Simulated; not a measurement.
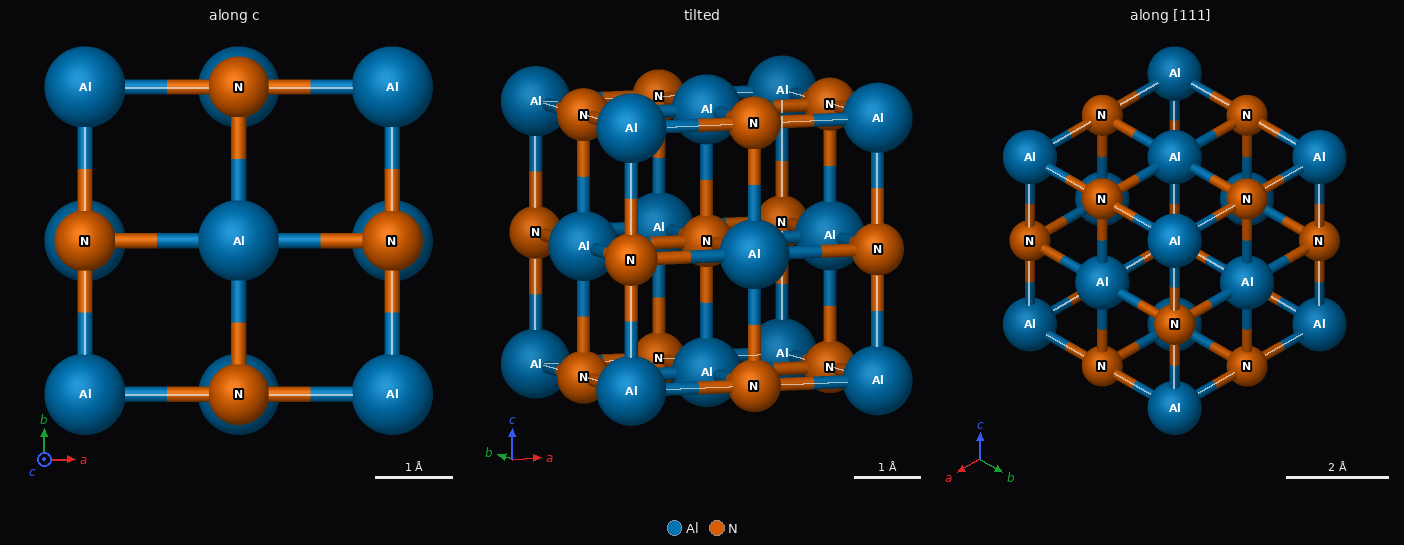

The crystal in a ball-and-stick representation, seen along the c axis, slightly off an axis and along [111]. Atoms at the boundary of the conventional unit cell (the box) are drawn once for each face, edge or corner they touch. Cell: a = 4.034 Å, b = 4.034 Å, c = 4.034 Å, α = 90.00°, β = 90.00°, γ = 90.00°.

What can be read from this drawing?

It has the composition AlN. The symmetry is that of Fm-3m (No. 225), on a face-centred cubic lattice. The arrangement is known as rock salt (NaCl type). Cell content 4 Al, 4 N; Z = 4. Around each Al lie six N in an octahedral arrangement at about 2.0 Å. Each N atom is coordinated by six Al in an octahedral arrangement at about 2.0 Å. The bonds build a three-dimensional framework.

Origin of the cell: a structure as deposited in the Crystallography Open Database. The cell was then strained or its atoms displaced on purpose. The atoms were relaxed in a fixed cell with the program, DFT, PBE, plane-wave PAW, scalar-relativistic, frozen cores.

At this level of theory the cell isn't at rest (compressed, at 7 GPa), so its distances can differ from those at equilibrium, the more so the softer the solid.

Cost: the run behind this (2 atoms in its input) took 6.4 s on one thread of Intel Xeon at 2.5 GHz (Skylake/Cascade Lake), with a peak memory of 0.31 GiB. Command: `dft run input.yaml --threads 1 --pin off --max-ram 3072MiB --backend cpu --events-out ev --progress --plain --runs-dir out`. The host was shared, so the time is rough. The program was a development build.
